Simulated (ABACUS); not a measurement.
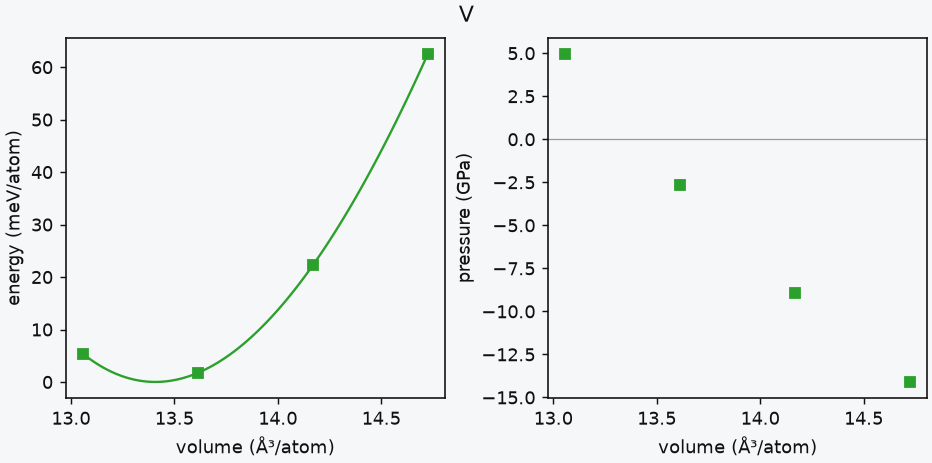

The picture above shows the energy and pressure against volume for V, space group Im-3m (No. 229).

Starting cell:
```
V
1.0
    -1.51435    1.51435    1.51435
     1.51435   -1.51435    1.51435
     1.51435    1.51435   -1.51435
V
1
Direct
  0.00000 0.00000 0.00000
```

Computed with ABACUS 3.10.1: DFT in plane waves or numerical atomic orbitals with pseudopotentials, collinear spins; energies at scaled volumes of the given cell, shape and fractions fixed, counted from the fit's minimum, third-order Birch-Murnaghan fit. Level: OLYP, collinear spin.

```json
{"setting": "k mesh", "value": "10×10×10"}
{"setting": "occupations", "value": "Fermi–Dirac"}
{"setting": "smearing width", "value": "0.05 eV"}
{"setting": "potentials", "value": "PseudoDojo NC SR 0.5 PBE stringent"}
{"setting": "wave cutoff", "value": "1143 eV"}
{"setting": "density cutoff", "value": "4572 eV"}
{"setting": "program settings", "value": "basis pw"}
```

> Give the fitted equation-of-state parameters.

A third-order Birch–Murnaghan fit gives V0 = 13.41 Å³/atom, B0 = 180 GPa and B′ = 3.9.

> Read off the course of the pressure.

It falls from 4.95 GPa at volume 13.06 Å³/atom to −14.10 GPa at 14.72 Å³/atom, and changes sign near 13.42 Å³/atom.

Cost: 4 of the runs behind this (OLYP equation of state) took 5.5 to 6.4 s of wall time each, on 4 MPI ranks of Intel Xeon 6975P-C (Granite Rapids). The hosts were shared, so the times are rough.
